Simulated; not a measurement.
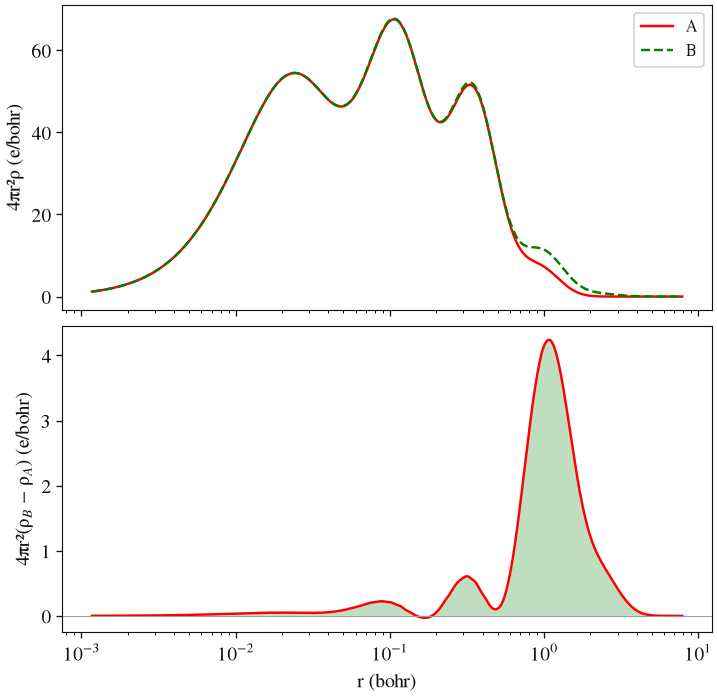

Two charge states of technetium were computed: Tc¹⁰⁺ in [Ar] 3d10 4s1 4p4 (high spin); Tc⁵⁺ in [Kr] 4d1 5p1 (high spin). Method: scalar-relativistic Kohn-Sham, LDA (Slater exchange, Perdew-Wang correlation), spin-polarised, spherical densities, finite nucleus; computed with the in-house radial solver.

The plot shows both radial densities and the radial density of run B less that of run A; on the logarithmic r axis, areas aren't charges.

Assign A and B and describe the change of the density.

A is Tc¹⁰⁺ in [Ar] 3d10 4s1 4p4 (high spin); B is Tc⁵⁺ in [Kr] 4d1 5p1 (high spin). B holds 5.0 electrons more than A where the difference is positive (most at r = 1.1 bohr) and hardly less anywhere, a net change of +5. The energy of B less that of A is −684.8 eV.

Cost: of two timed runs behind this, the shorter took 0.15 s of wall time and the longer 0.21 s, on one thread (processor not recorded).
